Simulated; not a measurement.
# C2HSi (doublet): PBE, BLYP, r2SCAN, B97M-V, PBE0, B3LYP, wB97M-V over vertical spin and charge gaps, def2-QZVPP

Aim: run C2HSi (doublet) with these functionals over vertical spin and charge gaps, and hold them against the top wave-function level at the same points.

Method: def2-QZVPP, all electrons in the functionals; program: unnamed code, Gaussian basis.

To be run: PBE, BLYP, r2SCAN, B97M-V, PBE0, B3LYP, wB97M-V, at charge 0, doublet; charge 0, quartet; charge 1, singlet; charge 1, triplet.

2 further runs of the same task are left out: 2 set aside as unsound or not needed.

## (1) The system

The geometry is a PBE0/def2-TZVP stationary point (not a proven minimum).

4 atoms, charge 0, spin multiplicity 2.

Atoms are counted from 1 here; the program's logs count them from 0.

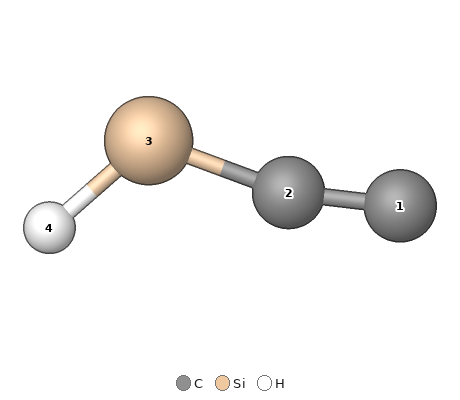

The geometry (carbon grey, silicon light orange, hydrogen white); atoms are numbered from 1 in the order of the file.

Coordinates:

```xyz
4
C2HSi
C     0.0000    0.0103    1.9196
C     0.0000    0.1346    0.6485
Si    0.0000   -0.1018   -1.0294
H     0.0000    1.1093   -1.9186
```

No dispersion term is added; B97M-V, wB97M-V hold VV10 nonlocal correlation. B3LYP takes the VWN-RPA correlation.

The geometry shown and the zero of energy belong to the point charge 0, doublet. The yardstick, UCCSD(T), and other wave-function levels (R restricted, U unrestricted, valence and pair active spaces) come from earlier runs.

## (2) PBE, charge 0, doublet

in.yaml

```yaml
crystal:
  periodic: [false, false, false]
  atoms:
    - {symbol: C, position_ang: [0.000000, 0.010293, 1.919554]}
    - {symbol: C, position_ang: [0.000000, 0.134643, 0.648509]}
    - {symbol: Si, position_ang: [0.000000, -0.101792, -1.029371]}
    - {symbol: H, position_ang: [0.000000, 1.109295, -1.918604]}
basis:
  gaussian: {orbitals: "def2-QZVPP.json"}
magnetization: {spin_polarized: true, initial_magnetization: 1}
hamiltonian: {xc: {name: PBE}}
output: {orbitals: {seedname: orbitals}}
```

The run is started by

```
> dft run in.yaml --threads 2 --pin off --events-out ev --progress --plain --max-ram 24576MiB --backend cuda --devices 0, --max-vram 18GiB
```

Standard output (excerpt; [...] marks lines left out):

```text
Functional definition: PBE
  name "PBE"
  cite "Perdew, Burke & Ernzerhof, Phys. Rev. Lett. 77, 3865 (1996) doi:10.1103/PhysRevLett.77.3865"
  parent pbe
[...]
753 factors; their error is unknown
[...]
mean field -9956.40990862 eV, -365.8913154447 hartree, gradient 4.1e-5 eV, S^2 0.757817; 9 other end points of the search recorded, 0 dependent functions left out
reference -9956.40994769 eV, -365.8913168806 hartree; 14, 13 occupied and 200, 201 virtual orbitals, 753 factors
Total energy: -9956.40994769 eV, -365.8913168806 hartree
```

Wall time 12 s (1 × H100 (card shared with other runs) with 2 threads of AMD EPYC 7R13, shared host); peak host memory 0.81 GiB.

From the report: ⟨S²⟩ of the determinant 0.758 (pure doublet: 0.75).

## (3) PBE, charge 0, quartet

Changes to in.yaml since step 2:

```diff
@@ -9,3 +9,3 @@
   gaussian: {orbitals: "def2-QZVPP.json"}
-magnetization: {spin_polarized: true, initial_magnetization: 1}
+magnetization: {spin_polarized: true, initial_magnetization: 3}
 hamiltonian: {xc: {name: PBE}}
```

The command is unchanged.

Standard output (excerpt; [...] marks lines left out):

```text
Functional definition: PBE
  name "PBE"
  cite "Perdew, Burke & Ernzerhof, Phys. Rev. Lett. 77, 3865 (1996) doi:10.1103/PhysRevLett.77.3865"
  parent pbe
[...]
753 factors; their error is unknown
[...]
mean field -9954.74870392 eV, -365.8302672979 hartree, gradient 4.0e-5 eV, S^2 3.793229; 8 other end points of the search recorded, 0 dependent functions left out
reference -9954.74874716 eV, -365.8302688870 hartree; 15, 12 occupied and 199, 202 virtual orbitals, 753 factors
Total energy: -9954.74874716 eV, -365.8302688870 hartree
```

Run time: 6 s. Hardware: 1 × H100 (card shared with other runs) with 2 threads of AMD EPYC 7R13, shared host; peak host memory 0.8 GiB.

From the report: ⟨S²⟩ of the determinant 3.793 (pure quartet: 3.75).

From charge 0, doublet: +160.3 kJ/mol.

## (4) PBE, charge 1, singlet

Changes to in.yaml since step 3:

```diff
@@ -9,3 +9,4 @@
   gaussian: {orbitals: "def2-QZVPP.json"}
-magnetization: {spin_polarized: true, initial_magnetization: 3}
+total_charge: 1
+magnetization: {spin_polarized: true, initial_magnetization: 0}
 hamiltonian: {xc: {name: PBE}}
```

The command is unchanged.

Standard output (excerpt; [...] marks lines left out):

```text
Functional definition: PBE
  name "PBE"
  cite "Perdew, Burke & Ernzerhof, Phys. Rev. Lett. 77, 3865 (1996) doi:10.1103/PhysRevLett.77.3865"
  parent pbe
[...]
753 factors; their error is unknown
[...]
mean field -9946.92226634 eV, -365.5426510219 hartree, gradient 2.4e-5 eV, S^2 0.570284; 12 other end points of the search recorded, 0 dependent functions left out
reference -9946.92230761 eV, -365.5426525386 hartree; 13, 13 occupied and 201, 201 virtual orbitals, 753 factors
Total energy: -9946.92230761 eV, -365.5426525386 hartree
```

Wall time 19 s (1 × H100 (card shared with other runs) with 2 threads of AMD EPYC 7R13, shared host); peak host memory 0.8 GiB.

From the report: ⟨S²⟩ of the determinant 0.570 (pure singlet: 0.00). The determinant is far from a pure spin state, so its energy mixes those of several spin states (harmless only where they are near-degenerate, as at dissociation).

From charge 0, doublet: +915.4 kJ/mol.

## (5) PBE, charge 1, triplet

Changes to in.yaml since step 4:

```diff
@@ -10,3 +10,3 @@
 total_charge: 1
-magnetization: {spin_polarized: true, initial_magnetization: 0}
+magnetization: {spin_polarized: true, initial_magnetization: 2}
 hamiltonian: {xc: {name: PBE}}
```

Same command.

Standard output (excerpt; [...] marks lines left out):

```text
Functional definition: PBE
  name "PBE"
  cite "Perdew, Burke & Ernzerhof, Phys. Rev. Lett. 77, 3865 (1996) doi:10.1103/PhysRevLett.77.3865"
  parent pbe
[...]
753 factors; their error is unknown
[...]
mean field -9946.83204615 eV, -365.5393354911 hartree, gradient 5.6e-5 eV, S^2 2.040898; 8 other end points of the search recorded, 0 dependent functions left out
reference -9946.83209019 eV, -365.5393371094 hartree; 14, 12 occupied and 200, 202 virtual orbitals, 753 factors
Total energy: -9946.83209019 eV, -365.5393371094 hartree
```

Run time: 16 s. Hardware: 1 × H100 (card shared with other runs) with 2 threads of AMD EPYC 7R13, shared host; peak host memory 0.8 GiB.

From the report: ⟨S²⟩ of the determinant 2.041 (pure triplet: 2.00).

From charge 0, doublet: +924.1 kJ/mol.

## (6) BLYP, charge 0, doublet

Changes to in.yaml since step 5:

```diff
@@ -9,5 +9,3 @@
   gaussian: {orbitals: "def2-QZVPP.json"}
-total_charge: 1
-magnetization: {spin_polarized: true, initial_magnetization: 2}
-hamiltonian: {xc: {name: PBE}}
-output: {orbitals: {seedname: orbitals}}
+magnetization: {spin_polarized: true, initial_magnetization: 1}
+hamiltonian: {xc: {name: BLYP}}
```

The command is unchanged.

Standard output (excerpt; [...] marks lines left out):

```text
Functional definition: BLYP
  name "BLYP"
  cite "Becke, Phys. Rev. A 38, 3098 (1988) doi:10.1103/PhysRevA.38.3098"
  cite "Lee, Yang & Parr, Phys. Rev. B 37, 785 (1988) doi:10.1103/PhysRevB.37.785"
[...]
753 factors; their error is unknown
[...]
mean field -9962.87079688 eV, -366.1287487090 hartree, gradient 4.0e-5 eV, S^2 0.756196; 12 other end points of the search recorded, 0 dependent functions left out
reference -9962.87109286 eV, -366.1287595860 hartree; 14, 13 occupied and 200, 201 virtual orbitals, 753 factors
Total energy: -9962.87109286 eV, -366.1287595860 hartree
```

Wall time 12 s (1 × H100 (card shared with other runs) with 2 threads of AMD EPYC 7R13, shared host); peak host memory 0.81 GiB.

From the report: ⟨S²⟩ of the determinant 0.756 (pure doublet: 0.75).

## (7) BLYP, charge 0, quartet

Changes to in.yaml since step 6:

```diff
@@ -9,3 +9,3 @@
   gaussian: {orbitals: "def2-QZVPP.json"}
-magnetization: {spin_polarized: true, initial_magnetization: 1}
+magnetization: {spin_polarized: true, initial_magnetization: 3}
 hamiltonian: {xc: {name: BLYP}}
```

The command is unchanged.

Standard output (excerpt; [...] marks lines left out):

```text
Functional definition: BLYP
  name "BLYP"
  cite "Becke, Phys. Rev. A 38, 3098 (1988) doi:10.1103/PhysRevA.38.3098"
  cite "Lee, Yang & Parr, Phys. Rev. B 37, 785 (1988) doi:10.1103/PhysRevB.37.785"
[...]
753 factors; their error is unknown
[...]
mean field -9960.94912974 eV, -366.0581287443 hartree, gradient 2.5e-5 eV, S^2 3.778451; 7 other end points of the search recorded, 0 dependent functions left out
reference -9960.94942452 eV, -366.0581395770 hartree; 15, 12 occupied and 199, 202 virtual orbitals, 753 factors
Total energy: -9960.94942452 eV, -366.0581395770 hartree
```

Wall time 7.5 s (1 × H100 (card shared with other runs) with 2 threads of AMD EPYC 7R13, shared host); peak host memory 0.8 GiB.

From the report: ⟨S²⟩ of the determinant 3.778 (pure quartet: 3.75).

From charge 0, doublet: +185.4 kJ/mol.

## (8) BLYP, charge 1, singlet

Changes to in.yaml since step 7:

```diff
@@ -9,3 +9,4 @@
   gaussian: {orbitals: "def2-QZVPP.json"}
-magnetization: {spin_polarized: true, initial_magnetization: 3}
+total_charge: 1
+magnetization: {spin_polarized: true, initial_magnetization: 0}
 hamiltonian: {xc: {name: BLYP}}
```

Launched as before.

Standard output (excerpt; [...] marks lines left out):

```text
Functional definition: BLYP
  name "BLYP"
  cite "Becke, Phys. Rev. A 38, 3098 (1988) doi:10.1103/PhysRevA.38.3098"
  cite "Lee, Yang & Parr, Phys. Rev. B 37, 785 (1988) doi:10.1103/PhysRevB.37.785"
[...]
753 factors; their error is unknown
[...]
mean field -9953.50779876 eV, -365.7846648744 hartree, gradient 1.8e-5 eV, S^2 0.482384; 11 other end points of the search recorded, 0 dependent functions left out
reference -9953.50809557 eV, -365.7846757820 hartree; 13, 13 occupied and 201, 201 virtual orbitals, 753 factors
Total energy: -9953.50809557 eV, -365.7846757820 hartree
```

Run time: 20 s. Hardware: 1 × H100 (card shared with other runs) with 2 threads of AMD EPYC 7R13, shared host; peak host memory 0.8 GiB.

From the report: ⟨S²⟩ of the determinant 0.482 (pure singlet: 0.00).

From charge 0, doublet: +903.4 kJ/mol.

## (9) BLYP, charge 1, triplet

Changes to in.yaml since step 8:

```diff
@@ -10,3 +10,3 @@
 total_charge: 1
-magnetization: {spin_polarized: true, initial_magnetization: 0}
+magnetization: {spin_polarized: true, initial_magnetization: 2}
 hamiltonian: {xc: {name: BLYP}}
```

Launched as before.

Standard output (excerpt; [...] marks lines left out):

```text
Functional definition: BLYP
  name "BLYP"
  cite "Becke, Phys. Rev. A 38, 3098 (1988) doi:10.1103/PhysRevA.38.3098"
  cite "Lee, Yang & Parr, Phys. Rev. B 37, 785 (1988) doi:10.1103/PhysRevB.37.785"
[...]
753 factors; their error is unknown
[...]
mean field -9953.30346404 eV, -365.7771557120 hartree, gradient 3.9e-5 eV, S^2 2.027010; 6 other end points of the search recorded, 0 dependent functions left out
reference -9953.30376984 eV, -365.7771669499 hartree; 14, 12 occupied and 200, 202 virtual orbitals, 753 factors
Total energy: -9953.30376984 eV, -365.7771669499 hartree
```

It took 14 s on 1 × H100 (card shared with other runs) with 2 threads of AMD EPYC 7R13, shared host; peak host memory 0.8 GiB.

From the report: ⟨S²⟩ of the determinant 2.027 (pure triplet: 2.00).

From charge 0, doublet: +923.1 kJ/mol.

## (10) r2SCAN, charge 0, doublet

Changes to in.yaml since step 9:

```diff
@@ -9,4 +9,3 @@
   gaussian: {orbitals: "def2-QZVPP.json"}
-total_charge: 1
-magnetization: {spin_polarized: true, initial_magnetization: 2}
-hamiltonian: {xc: {name: BLYP}}
+magnetization: {spin_polarized: true, initial_magnetization: 1}
+hamiltonian: {xc: {name: r2SCAN}}
```

The command is unchanged.

Standard output (excerpt; [...] marks lines left out):

```text
Functional definition: r2SCAN
  name "r2SCAN"
  cite "Furness, Kaplan, Ning, Perdew & Sun, J. Phys. Chem. Lett. 11, 8208 (2020) doi:10.1021/acs.jpclett.0c02405"
  cite "Furness, Kaplan, Ning, Perdew & Sun, J. Phys. Chem. Lett. 11, 9248 (2020) doi:10.1021/acs.jpclett.0c03077"
  parent r2scan
[...]
753 factors; their error is unknown
[...]
mean field -9961.02690983 eV, -366.0609871097 hartree, gradient 3.4e-5 eV, S^2 0.769230; 4 other end points of the search recorded, 0 dependent functions left out
reference -9961.02692680 eV, -366.0609877333 hartree; 14, 13 occupied and 200, 201 virtual orbitals, 753 factors
Total energy: -9961.02692680 eV, -366.0609877333 hartree
```

Run time: 7 s. Hardware: 1 × H100 (card shared with other runs) with 2 threads of AMD EPYC 7R13, shared host; peak host memory 0.83 GiB.

From the report: ⟨S²⟩ of the determinant 0.769 (pure doublet: 0.75).

## (11) r2SCAN, charge 0, quartet

Changes to in.yaml since step 10:

```diff
@@ -9,3 +9,3 @@
   gaussian: {orbitals: "def2-QZVPP.json"}
-magnetization: {spin_polarized: true, initial_magnetization: 1}
+magnetization: {spin_polarized: true, initial_magnetization: 3}
 hamiltonian: {xc: {name: r2SCAN}}
```

Launched as before.

Standard output (excerpt; [...] marks lines left out):

```text
Functional definition: r2SCAN
  name "r2SCAN"
  cite "Furness, Kaplan, Ning, Perdew & Sun, J. Phys. Chem. Lett. 11, 8208 (2020) doi:10.1021/acs.jpclett.0c02405"
  cite "Furness, Kaplan, Ning, Perdew & Sun, J. Phys. Chem. Lett. 11, 9248 (2020) doi:10.1021/acs.jpclett.0c03077"
  parent r2scan
[...]
753 factors; their error is unknown
[...]
mean field -9959.69592219 eV, -366.0120742160 hartree, gradient 1.6e-5 eV, S^2 3.865820; 2 other end points of the search recorded, 0 dependent functions left out
reference -9959.69594032 eV, -366.0120748824 hartree; 15, 12 occupied and 199, 202 virtual orbitals, 753 factors
Total energy: -9959.69594032 eV, -366.0120748824 hartree
```

Wall time 5.5 s (1 × H100 (card shared with other runs) with 2 threads of AMD EPYC 7R13, shared host); peak host memory 0.83 GiB.

From the report: ⟨S²⟩ of the determinant 3.866 (pure quartet: 3.75).

From charge 0, doublet: +128.4 kJ/mol.

## (12) r2SCAN, charge 1, singlet

Changes to in.yaml since step 11:

```diff
@@ -9,3 +9,4 @@
   gaussian: {orbitals: "def2-QZVPP.json"}
-magnetization: {spin_polarized: true, initial_magnetization: 3}
+total_charge: 1
+magnetization: {spin_polarized: true, initial_magnetization: 0}
 hamiltonian: {xc: {name: r2SCAN}}
```

Launched as before.

Standard output (excerpt; [...] marks lines left out):

```text
Functional definition: r2SCAN
  name "r2SCAN"
  cite "Furness, Kaplan, Ning, Perdew & Sun, J. Phys. Chem. Lett. 11, 8208 (2020) doi:10.1021/acs.jpclett.0c02405"
  cite "Furness, Kaplan, Ning, Perdew & Sun, J. Phys. Chem. Lett. 11, 9248 (2020) doi:10.1021/acs.jpclett.0c03077"
  parent r2scan
[...]
753 factors; their error is unknown
[...]
mean field -9951.49097640 eV, -365.7105480198 hartree, gradient 1.6e-5 eV, S^2 0.804090; 9 other end points of the search recorded, 0 dependent functions left out
reference -9951.49099221 eV, -365.7105486007 hartree; 13, 13 occupied and 201, 201 virtual orbitals, 753 factors
Total energy: -9951.49099221 eV, -365.7105486007 hartree
```

Run time: 20 s. Hardware: 1 × H100 (card shared with other runs) with 2 threads of AMD EPYC 7R13, shared host; peak host memory 0.86 GiB.

From the report: ⟨S²⟩ of the determinant 0.804 (pure singlet: 0.00). The determinant is far from a pure spin state, so its energy mixes those of several spin states (harmless only where they are near-degenerate, as at dissociation).

From charge 0, doublet: +920.1 kJ/mol.

## (13) r2SCAN, charge 1, triplet

Changes to in.yaml since step 12:

```diff
@@ -10,3 +10,3 @@
 total_charge: 1
-magnetization: {spin_polarized: true, initial_magnetization: 0}
+magnetization: {spin_polarized: true, initial_magnetization: 2}
 hamiltonian: {xc: {name: r2SCAN}}
```

Launched as before.

Standard output (excerpt; [...] marks lines left out):

```text
Functional definition: r2SCAN
  name "r2SCAN"
  cite "Furness, Kaplan, Ning, Perdew & Sun, J. Phys. Chem. Lett. 11, 8208 (2020) doi:10.1021/acs.jpclett.0c02405"
  cite "Furness, Kaplan, Ning, Perdew & Sun, J. Phys. Chem. Lett. 11, 9248 (2020) doi:10.1021/acs.jpclett.0c03077"
  parent r2scan
[...]
753 factors; their error is unknown
[...]
mean field -9951.61390668 eV, -365.7150656245 hartree, gradient 5.0e-5 eV, S^2 2.115375; 0 other end points of the search recorded, 0 dependent functions left out
reference -9951.61392284 eV, -365.7150662180 hartree; 14, 12 occupied and 200, 202 virtual orbitals, 753 factors
Total energy: -9951.61392284 eV, -365.7150662180 hartree
```

Wall time 4.3 s (1 × H100 (card shared with other runs) with 2 threads of AMD EPYC 7R13, shared host); peak host memory 0.83 GiB.

From the report: ⟨S²⟩ of the determinant 2.115 (pure triplet: 2.00).

From charge 0, doublet: +908.2 kJ/mol.

## (14) B97M-V, charge 0, doublet

Changes to in.yaml since step 13:

```diff
@@ -9,4 +9,3 @@
   gaussian: {orbitals: "def2-QZVPP.json"}
-total_charge: 1
-magnetization: {spin_polarized: true, initial_magnetization: 2}
-hamiltonian: {xc: {name: r2SCAN}}
+magnetization: {spin_polarized: true, initial_magnetization: 1}
+hamiltonian: {xc: {name: B97M-V}}
```

The command is unchanged.

Standard output (excerpt; [...] marks lines left out):

```text
Functional definition: B97M-V
  name "B97M-V"
  cite "Mardirossian & Head-Gordon, J. Chem. Phys. 142, 074111 (2015) doi:10.1063/1.4907719"
  cite "Becke, J. Chem. Phys. 107, 8554 (1997) doi:10.1063/1.475007"
  cite "Vydrov & Van Voorhis, J. Chem. Phys. 133, 244103 (2010) doi:10.1063/1.3521275"
  # Of w^i u^j: cxij and so on, Table III.
[...]
  gx(w, u) = cx00 + cx01*u + cx02*u^2 + (cx10 + cx11*u)*w
[...]
  gos(w, u) = cos00 + cos01*u + cos03*u^3 + cos10*w + cos32*w^3*u^2
[...]
      + integral(e_c_pw_mod_opposite_spin*gos(b97_w_opposite, b97_u_opposite)) + vv10(b, c)
753 factors; their error is unknown
[...]
mean field -9961.22046367 eV, -366.0681000821 hartree, gradient 2.1e-5 eV, S^2 0.761686; 1 other end points of the search recorded, 0 dependent functions left out
reference -9961.22052153 eV, -366.0681022083 hartree; 14, 13 occupied and 200, 201 virtual orbitals, 753 factors
Total energy: -9961.22052153 eV, -366.0681022083 hartree
```

It took 6 s on 1 × H100 (card shared with other runs) with 2 threads of AMD EPYC 7R13, shared host; peak host memory 0.88 GiB.

From the report: ⟨S²⟩ of the determinant 0.762 (pure doublet: 0.75).

## (15) B97M-V, charge 0, quartet

Changes to in.yaml since step 14:

```diff
@@ -9,3 +9,3 @@
   gaussian: {orbitals: "def2-QZVPP.json"}
-magnetization: {spin_polarized: true, initial_magnetization: 1}
+magnetization: {spin_polarized: true, initial_magnetization: 3}
 hamiltonian: {xc: {name: B97M-V}}
```

Same command.

Standard output (excerpt; [...] marks lines left out):

```text
Functional definition: B97M-V
  name "B97M-V"
  cite "Mardirossian & Head-Gordon, J. Chem. Phys. 142, 074111 (2015) doi:10.1063/1.4907719"
  cite "Becke, J. Chem. Phys. 107, 8554 (1997) doi:10.1063/1.475007"
  cite "Vydrov & Van Voorhis, J. Chem. Phys. 133, 244103 (2010) doi:10.1063/1.3521275"
  # Of w^i u^j: cxij and so on, Table III.
[...]
  gx(w, u) = cx00 + cx01*u + cx02*u^2 + (cx10 + cx11*u)*w
[...]
  gos(w, u) = cos00 + cos01*u + cos03*u^3 + cos10*w + cos32*w^3*u^2
[...]
      + integral(e_c_pw_mod_opposite_spin*gos(b97_w_opposite, b97_u_opposite)) + vv10(b, c)
753 factors; their error is unknown
[...]
mean field -9959.44292049 eV, -366.0027765752 hartree, gradient 1.7e-5 eV, S^2 3.816702; 7 other end points of the search recorded, 0 dependent functions left out
reference -9959.44298268 eV, -366.0027788607 hartree; 15, 12 occupied and 199, 202 virtual orbitals, 753 factors
Total energy: -9959.44298268 eV, -366.0027788607 hartree
```

It took 7.5 s on 1 × H100 (card shared with other runs) with 2 threads of AMD EPYC 7R13, shared host; peak host memory 0.89 GiB.

From the report: ⟨S²⟩ of the determinant 3.817 (pure quartet: 3.75).

From charge 0, doublet: +171.5 kJ/mol.

## (16) B97M-V, charge 1, singlet

Changes to in.yaml since step 15:

```diff
@@ -9,3 +9,4 @@
   gaussian: {orbitals: "def2-QZVPP.json"}
-magnetization: {spin_polarized: true, initial_magnetization: 3}
+total_charge: 1
+magnetization: {spin_polarized: true, initial_magnetization: 0}
 hamiltonian: {xc: {name: B97M-V}}
```

The command is unchanged.

Standard output (excerpt; [...] marks lines left out):

```text
Functional definition: B97M-V
  name "B97M-V"
  cite "Mardirossian & Head-Gordon, J. Chem. Phys. 142, 074111 (2015) doi:10.1063/1.4907719"
  cite "Becke, J. Chem. Phys. 107, 8554 (1997) doi:10.1063/1.475007"
  cite "Vydrov & Van Voorhis, J. Chem. Phys. 133, 244103 (2010) doi:10.1063/1.3521275"
  # Of w^i u^j: cxij and so on, Table III.
[...]
  gx(w, u) = cx00 + cx01*u + cx02*u^2 + (cx10 + cx11*u)*w
[...]
  gos(w, u) = cos00 + cos01*u + cos03*u^3 + cos10*w + cos32*w^3*u^2
[...]
      + integral(e_c_pw_mod_opposite_spin*gos(b97_w_opposite, b97_u_opposite)) + vv10(b, c)
753 factors; their error is unknown
[...]
mean field -9951.62087285 eV, -365.7153216263 hartree, gradient 1.8e-5 eV, S^2 0.523102; 15 other end points of the search recorded, 0 dependent functions left out
reference -9951.62093388 eV, -365.7153238692 hartree; 13, 13 occupied and 201, 201 virtual orbitals, 753 factors
Total energy: -9951.62093388 eV, -365.7153238692 hartree
```

Wall time 46 s (1 × H100 (card shared with other runs) with 2 threads of AMD EPYC 7R13, shared host); peak host memory 0.88 GiB.

From the report: ⟨S²⟩ of the determinant 0.523 (pure singlet: 0.00). The determinant is far from a pure spin state, so its energy mixes those of several spin states (harmless only where they are near-degenerate, as at dissociation).

From charge 0, doublet: +926.2 kJ/mol.

(Part 1 of 2 ends here.)
